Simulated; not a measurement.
# Electron bands of ZrSe₂

ZrSe₂, trigonal, space group P3̄m1 (No. 164), a = 3.798 Å and c = 6.192 Å. The plot shows bands calculated with the PBE functional (a plane-wave cutoff of 420 eV and 17 × 17 × 8 k-points). Dots are the computed points. Zero is the top of the valence band.

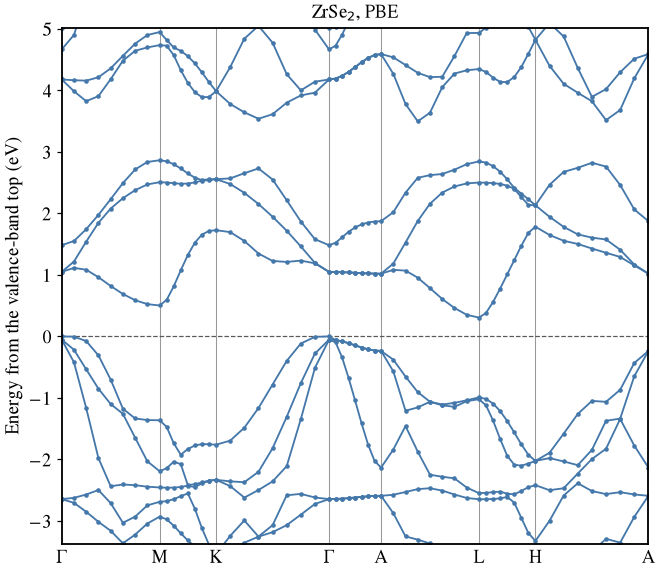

On the lines shown, the highest filled state is at Γ, the lowest empty one at L. The gap between them is 0.31 eV and indirect; the smallest vertical gap is 1.05 eV, at Γ. PBE as a rule gives too small a gap, so the measured one is probably larger. Spin–orbit coupling isn't included.

| point | highest filled (eV) | lowest empty (eV) | difference (eV) |
| --- | --- | --- | --- |
| Γ | 0.00 | 1.05 | 1.05 |
| M | −1.36 | 0.50 | 1.87 |
| K | −1.76 | 1.73 | 3.49 |
| A | −0.24 | 1.02 | 1.26 |
| L | −0.99 | 0.31 | 1.30 |
| H | −2.02 | 1.78 | 3.81 |

Measured cost of the runs behind these results (PBE, ZrSe2, 3 atoms, k-mesh 17×17×8, cutoff 420 eV), all on 4 threads of Arm Neoverse V1, shared host:

| run | dense mesh | wall time |
| --- | --- | --- |
| SCF | – | 8.8 s |
| SCF, dense-mesh levels and bands, from a saved state | 18×18×8 | 12 s |
